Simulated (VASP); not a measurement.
# LaTe₃: electron bands

LaTe₃, orthorhombic, space group Cmcm (No. 63), a = 4.486 Å, b = 27.530 Å and c = 4.490 Å. These bands were taken from a PBEsol calculation by VASP (7 × 7 × 7 k-points). Dots are the computed points. Zero is the Fermi level.

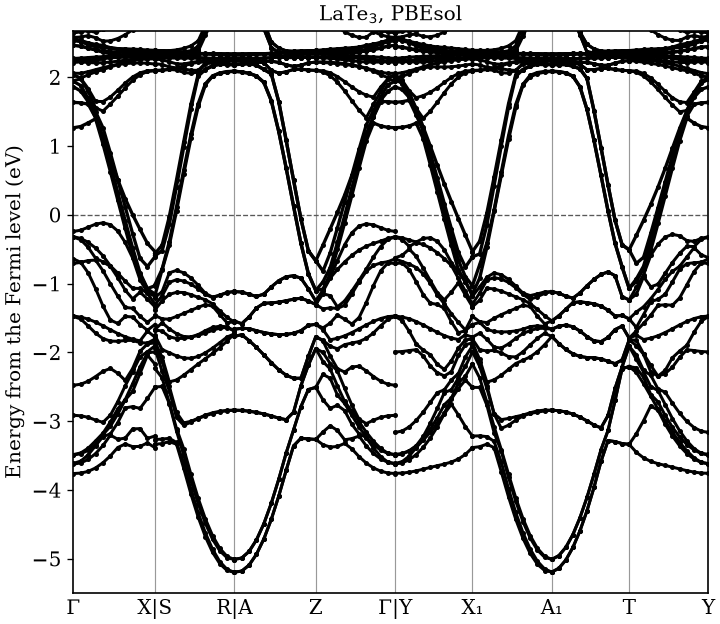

Four bands cross the Fermi level on these lines, so there is no gap. The lowest of them runs from −1.17 eV at S to 2.09 eV at R and A₁. Another, higher up, runs from −1.10 eV at Z to 2.09 eV at R and A₁. The run leaves out spin–orbit coupling, which for Te splits and shifts bands noticeably.

Measured cost: 2.5 min on 8 MPI ranks of Intel Xeon 6975P-C (Granite Rapids), shared host (VASP, SCF and bands, PBEsol, LaTe3, 8 atoms, k-mesh 7×7×7, cutoff 400 eV).
